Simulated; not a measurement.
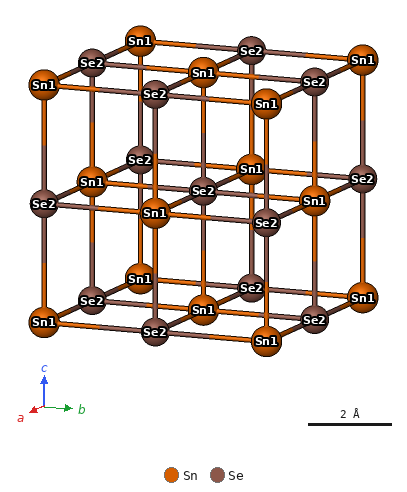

**Figure 1.** The input geometry (ball-and-stick view of the cell 4 times as large as that of the calculation, set on its symmetry axes, seen slightly off an axis; atoms are numbered from 1 in the order of the input).

**Run report: SnSe, geometry relaxation (part 1 of 2)**

SnSe (Fm-3m, 2 atoms in the cell), computed with DFT LDA, scalar-relativistic, plane waves, PAW, no spin polarisation.

The structure derives from an entry of the Crystallography Open Database. It belongs to a series of runs on one base structure; here: relaxed at 16 GPa. Figures and captions count atoms from 1; the log counts them from 0 in places.

Log:
```
Engine: dft, aarch64-unknown-linux-gnu
Pseudopotentials: kind: paw
Pseudopotential: Sn, paw, valence charge 14, recommended cutoff 420 eV (normal), Sn.paw
Pseudopotential: Se, paw, valence charge 16, recommended cutoff 420 eV (normal), Se.paw
Functional definition: SPW92
  exchange = slater_x
  correlation = pw_c
Crystal: 2 atoms, lattice volume = 51.150 Å³
Basis set: ecut = 420 eV, 965 PW (Γ)
Bands: 19, of which v1, the nominal top of the filled ones, is band 15 counted from 1 (14 counted from 0)
Symmetry: 48 space group operations
Space group: Fm-3m (ITA 225), of the structure as read, at distance tolerance 3.7e-5 Å
k-points: 29 of 512
Non-local potential: Sn, projectors of the file, l = 0: 2, l = 1: 2, l = 2: 2, l = 3: 2
Non-local potential: Se, projectors of the file, l = 0: 2, l = 1: 2, l = 2: 3, l = 3: 1
PAW form: soft (Blöchl's): semilocal exchange-correlation on the pseudo side does not see the compensation charge
PAW frozen core: Sn, regenerated for the run's functional, and the local potential with it (the file was generated under x = pbe(κ = 0.804, μ = 0.2195149727645171), c = pbe(β = 0.06672455060314922))
PAW frozen core: Se, regenerated for the run's functional, and the local potential with it (the file was generated under x = pbe(κ = 0.804, μ = 0.2195149727645171), c = pbe(β = 0.06672455060314922))
PAW one-centre angular grid: Sn, 590 points (default); XC on 64 Gauss nodes
PAW one-centre angular grid: Se, 590 points (default); XC on 64 Gauss nodes
Initial density: superposition of atomic densities (neutral atoms: chi_scale 0, normalization atom), corrected by the library's trained network
Initial wavefunctions: pseudopotential atomic-orbital guess
Functional: x = slater, c = lda
SCF iter   1: F=—  HF=-11263.664314 eV  |F-HF|=—  |Δ(HF+E_count)|=         —  Δρ=5.35e-3  dr2=7.70e-3  ethr=1.77e-3  ⟨swp⟩=5.0  Hψ=2289  notcnv=0  defer=42
preconditioner: auto → none  [insulator: Δε(μ)=0.768 eV  Ē_g=17.476 eV  n_scr=14 (ndim 8)  ℏωp=23.2 eV  f_vac=0.008  ε∞_Penn≈2.8]
SCF iter   2: F=—  HF=-11263.659680 eV  |F-HF|=—  |Δ(HF+E_count)|=   4.63e-3  Δρ=2.16e-3  dr2=1.02e-3  ethr=2.57e-5  ⟨swp⟩=2.0  Hψ=1124  notcnv=0  defer=50
SCF iter   3: F=—  HF=-11263.659353 eV  |F-HF|=—  |Δ(HF+E_count)|=   3.28e-4  Δρ=4.16e-4  dr2=1.79e-4  ethr=3.39e-6  ⟨swp⟩=2.0  Hψ=907  notcnv=0  defer=50
SCF iter   4: F=—  HF=-11263.659294 eV  |F-HF|=—  |Δ(HF+E_count)|=   5.89e-5  Δρ=1.76e-4  dr2=7.65e-6  ethr=5.95e-7  ⟨swp⟩=3.0  Hψ=1046  notcnv=0  defer=49
SCF iter   5: F=—  HF=-11263.659291 eV  |F-HF|=—  |Δ(HF+E_count)|=   2.64e-6  Δρ=2.67e-5  dr2=2.09e-7  ethr=2.55e-8  ⟨swp⟩=2.0  Hψ=986  notcnv=0  defer=4
SCF iter   6: F=-11263.659291 eV  HF=-11263.659291 eV  |F-HF|=3.26e-10  |Δ(HF+E_count)|=   8.88e-8  Δρ=7.65e-6  dr2=1.60e-8  ethr=3.33e-10  ⟨swp⟩=6.6  Hψ=2796  notcnv=0
SCF 1 converged in 6 iterations: F = -11263.659291 eV  dr2 = 1.60e-8
  greatest PAW one-centre occupation: 1.000 electrons in one spin orbital (limit 2), on the Se atom at site 1 (counted from 0), in its partial waves of l = 2
relax step   1: F+E_penalty+E_count = -11263.65929109 eV  Δ(F+E_penalty+E_count) = +0.000e0 eV  max|allowed force component| = 1.528e-30 eV/Å  Δτ_max = 0.0000 Å  P = +0.009 GPa  Ω = 51.150 Å³  (6 SCF iters, dr2 threshold 1.00e-7 eV, accepted)
Crystal: 2 atoms, lattice volume = 44.028 Å³
Basis set: ecut = 420 eV, 869 PW (Γ)
Initial density: handed on by an earlier stage of this run
Initial wavefunctions: those handed on with the density
iter 1 solved again at ethr=6.64e-5 eV; its pass at ethr=3.10e-3 eV (dr2=1.99e-2 eV) is discarded
SCF iter   1: F=—  HF=-11263.422448 eV  |F-HF|=—  |Δ(HF+E_count)|=         —  Δρ=5.13e-3  dr2=1.91e-2  ethr=6.64e-5  ⟨swp⟩=1.3  Hψ=2865  notcnv=0  defer=42
preconditioner: auto → none  [insulator: Δε(μ)=0.540 eV  Ē_g=18.183 eV  n_scr=14 (ndim 8)  ℏωp=25.0 eV  f_vac=0.000  ε∞_Penn≈2.9]
SCF iter   2: F=—  HF=-11263.416599 eV  |F-HF|=—  |Δ(HF+E_count)|=   5.85e-3  Δρ=2.19e-3  dr2=1.96e-3  ethr=6.37e-5  ⟨swp⟩=3.0  Hψ=783  notcnv=0  defer=54
SCF iter   3: F=—  HF=-11263.416100 eV  |F-HF|=—  |Δ(HF+E_count)|=   4.98e-4  Δρ=8.95e-4  dr2=3.52e-4  ethr=6.54e-6  ⟨swp⟩=3.0  Hψ=1048  notcnv=0  defer=54
SCF iter   4: F=—  HF=-11263.416038 eV  |F-HF|=—  |Δ(HF+E_count)|=   6.21e-5  Δρ=1.24e-4  dr2=3.25e-6  ethr=1.17e-6  ⟨swp⟩=2.4  Hψ=841  notcnv=0  defer=53
SCF iter   5: F=—  HF=-11263.416038 eV  |F-HF|=—  |Δ(HF+E_count)|=   2.44e-8  Δρ=3.20e-5  dr2=1.79e-7  ethr=6.67e-10  ⟨swp⟩=7.0  Hψ=2898  notcnv=0
SCF iter   6: F=-11263.416038 eV  HF=-11263.416038 eV  |F-HF|=2.90e-9  |Δ(HF+E_count)|=   5.94e-8  Δρ=6.43e-6  dr2=7.53e-9  ethr=5.96e-10  ⟨swp⟩=5.4  Hψ=2237  notcnv=0
SCF 2 converged in 6 iterations: F = -11263.416038 eV  dr2 = 7.53e-9
relax step   2: F+E_penalty+E_count = -11263.41603811 eV  Δ(F+E_penalty+E_count) = +2.433e-1 eV  max|allowed force component| = 7.494e-30 eV/Å  Δτ_max = 0.0000 Å  P = +12.588 GPa  Ω = 44.028 Å³  energy of the carried Pulay correction = +1.456e-3 eV  (6 SCF iters, dr2 threshold 2.00e-7 eV, accepted)
Crystal: 2 atoms, lattice volume = 42.428 Å³
iter 1 solved again at ethr=3.46e-6 eV; its pass at ethr=3.10e-3 eV (dr2=1.04e-3 eV) is discarded
SCF iter   1: F=—  HF=-11263.269526 eV  |F-HF|=—  |Δ(HF+E_count)|=         —  Δρ=1.30e-3  dr2=9.71e-4  ethr=3.46e-6  ⟨swp⟩=2.0  Hψ=2937  notcnv=0  defer=51
preconditioner: auto → none  [insulator: Δε(μ)=0.481 eV  Ē_g=18.296 eV  n_scr=14 (ndim 8)  ℏωp=25.5 eV  f_vac=0.000  ε∞_Penn≈2.9]
SCF iter   2: F=—  HF=-11263.269265 eV  |F-HF|=—  |Δ(HF+E_count)|=   2.61e-4  Δρ=5.64e-4  dr2=1.12e-4  ethr=3.24e-6  ⟨swp⟩=2.0  Hψ=722  notcnv=0  defer=54
SCF iter   3: F=—  HF=-11263.269245 eV  |F-HF|=—  |Δ(HF+E_count)|=   1.96e-5  Δρ=2.23e-4  dr2=1.93e-5  ethr=3.74e-7  ⟨swp⟩=3.0  Hψ=1008  notcnv=0
SCF iter   4: F=-11263.269243 eV  HF=-11263.269243 eV  |F-HF|=4.78e-8  |Δ(HF+E_count)|=   2.22e-6  Δρ=3.15e-5  dr2=1.89e-7  ethr=6.67e-10  ⟨swp⟩=6.3  Hψ=3134  notcnv=0
SCF 3 converged in 4 iterations: F = -11263.269243 eV  dr2 = 1.89e-7
relax step   3: F+E_penalty+E_count = -11263.26924272 eV  Δ(F+E_penalty+E_count) = +1.468e-1 eV  max|allowed force component| = 6.903e-31 eV/Å  Δτ_max = 0.0000 Å  P = +17.008 GPa  Ω = 42.428 Å³  energy of the carried Pulay correction = +1.813e-3 eV  (4 SCF iters, dr2 threshold 2.00e-7 eV, accepted)
Crystal: 2 atoms, lattice volume = 42.782 Å³
iter 1 solved again at ethr=2.33e-7 eV; its pass at ethr=3.10e-3 eV (dr2=6.98e-5 eV) is discarded
SCF iter   1: F=—  HF=-11263.305639 eV  |F-HF|=—  |Δ(HF+E_count)|=         —  Δρ=2.86e-4  dr2=4.91e-5  ethr=2.33e-7  ⟨swp⟩=2.6  Hψ=2800  notcnv=0  defer=54
preconditioner: auto → none  [insulator: Δε(μ)=0.494 eV  Ē_g=18.241 eV  n_scr=14 (ndim 8)  ℏωp=25.4 eV  f_vac=0.000  ε∞_Penn≈2.9]
SCF iter   2: F=—  HF=-11263.305625 eV  |F-HF|=—  |Δ(HF+E_count)|=   1.37e-5  Δρ=1.24e-4  dr2=5.59e-6  ethr=1.64e-7  ⟨swp⟩=2.0  Hψ=676  notcnv=0  defer=54
SCF iter   3: F=—  HF=-11263.305624 eV  |F-HF|=—  |Δ(HF+E_count)|=   1.17e-6  Δρ=5.12e-5  dr2=1.00e-6  ethr=1.86e-8  ⟨swp⟩=3.0  Hψ=1010  notcnv=0  defer=54
SCF iter   4: F=-11263.305624 eV  HF=-11263.305624 eV  |F-HF|=2.10e-9  |Δ(HF+E_count)|=   1.38e-7  Δρ=6.26e-6  dr2=7.20e-9  ethr=6.67e-10  ⟨swp⟩=8.1  Hψ=2812  notcnv=0
SCF 4 converged in 4 iterations: F = -11263.305624 eV  dr2 = 7.20e-9
relax step   4: F+E_penalty+E_count = -11263.30562354 eV  Δ(F+E_penalty+E_count) = -3.638e-2 eV  max|allowed force component| = 8.875e-31 eV/Å  Δτ_max = 0.0000 Å  P = +15.962 GPa  Ω = 42.782 Å³  energy of the carried Pulay correction = +1.733e-3 eV  (4 SCF iters, dr2 threshold 2.00e-7 eV, accepted)
Crystal: 2 atoms, lattice volume = 42.769 Å³
iter 1 solved again at ethr=3.25e-10 eV; its pass at ethr=3.10e-3 eV (dr2=9.76e-8 eV) is discarded
SCF iter   1: F=—  HF=-11263.304318 eV  |F-HF|=—  |Δ(HF+E_count)|=         —  Δρ=1.01e-5  dr2=6.67e-8  ethr=3.25e-10  ⟨swp⟩=2.5  Hψ=2698  notcnv=0
preconditioner: auto → none  [insulator: Δε(μ)=0.494 eV  Ē_g=18.245 eV  n_scr=14 (ndim 8)  ℏωp=25.4 eV  f_vac=0.000  ε∞_Penn≈2.9]
SCF iter   2: F=—  HF=-11263.304318 eV  |F-HF|=—  |Δ(HF+E_count)|=   2.32e-8  Δρ=4.52e-6  dr2=6.88e-9  ethr=2.22e-10  ⟨swp⟩=2.0  Hψ=682  notcnv=0
SCF iter   3: F=-11263.304318 eV  HF=-11263.304318 eV  |F-HF|=5.49e-10  |Δ(HF+E_count)|=   2.48e-9  Δρ=1.74e-6  dr2=1.13e-9  ethr=1.23e-11  ⟨swp⟩=5.4  Hψ=2332  notcnv=0
SCF 5 converged in 3 iterations: F = -11263.304318 eV  dr2 = 1.13e-9
relax step   5: F+E_penalty+E_count = -11263.30431769 eV  Δ(F+E_penalty+E_count) = +1.306e-3 eV  max|allowed force component| = 4.109e-31 eV/Å  Δτ_max = 0.0000 Å  P = +16.000 GPa  Ω = 42.769 Å³  energy of the carried Pulay correction = +1.736e-3 eV  (3 SCF iters, dr2 threshold 3.69e-9 eV, accepted)
Initial wavefunctions: pseudopotential atomic-orbital guess (no wavefunctions were taken with the density)
iter 1 solved again at ethr=1.59e-7 eV; its pass at ethr=3.10e-3 eV (dr2=4.77e-5 eV) is discarded
SCF iter   1: F=—  HF=-11263.302680 eV  |F-HF|=—  |Δ(HF+E_count)|=         —  Δρ=1.36e-4  dr2=9.85e-7  ethr=1.59e-7  ⟨swp⟩=2.5  Hψ=3531  notcnv=0  defer=54
SCF iter   2: F=—  HF=-11263.302677 eV  |F-HF|=—  |Δ(HF+E_count)|=   2.51e-6  Δρ=6.86e-5  dr2=3.44e-7  ethr=3.28e-9  ⟨swp⟩=2.0  Hψ=986  notcnv=0  defer=28
SCF iter   3: F=—  HF=-11263.302678 eV  |F-HF|=—  |Δ(HF+E_count)|=   2.64e-7  Δρ=2.04e-5  dr2=4.31e-8  ethr=1.15e-9  ⟨swp⟩=2.0  Hψ=677  notcnv=0  defer=28
SCF iter   4: F=—  HF=-11263.302678 eV  |F-HF|=—  |Δ(HF+E_count)|=   2.21e-8  Δρ=4.18e-6  dr2=4.46e-9  ethr=1.44e-10  ⟨swp⟩=2.0  Hψ=986  notcnv=0  defer=27
SCF iter   5: F=—  HF=-11263.302678 eV  |F-HF|=—  |Δ(HF+E_count)|=  3.60e-10  Δρ=9.36e-7  dr2=1.44e-10  ethr=1.49e-11  ⟨swp⟩=2.0  Hψ=841  notcnv=0  defer=27
SCF iter   6: F=-11263.302678 eV  HF=-11263.302678 eV  |F-HF|=5.46e-12  |Δ(HF+E_count)|=  5.46e-12  Δρ=1.18e-7  dr2=2.72e-12  ethr=1.00e-12  ⟨swp⟩=7.0  Hψ=3166  notcnv=0
SCF 6 converged in 6 iterations: F = -11263.302678 eV  dr2 = 2.72e-12
relax step   6: F+E_penalty+E_count = -11263.30267778 eV  Δ(F+E_penalty+E_count) = +1.640e-3 eV  max|allowed force component| = 3.994e-30 eV/Å  Δτ_max = 0.0000 Å  P = +15.997 GPa  Ω = 42.769 Å³  stress off target by 2.96e-3 GPa  SCF on the basis re-selected at this cell (its energy is not comparable with the rows above)  (6 SCF iters)
```

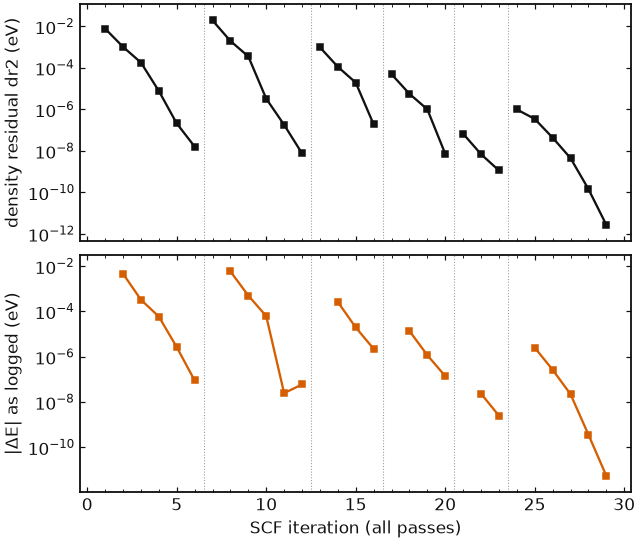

**Figure 2.** Convergence of the self-consistent field: density residual dr2 and size of the energy change against the SCF iteration. The dotted lines part the SCF passes of the relaxation: geometry steps, rejected trials and re-solves on a re-selected basis. The 6 passes take 3 to 6 iterations each, 29 in all.

The LDA cell relaxation behind this (2 atoms in its input) took 14 s on one thread of Arm Neoverse V1, with a peak memory of 0.31 GiB. The command was `dft run input.yaml --threads 1 --pin off --max-ram 3072MiB --backend cpu --events-out ev --progress --plain --runs-dir out`. The host was shared, and the program was a development build.
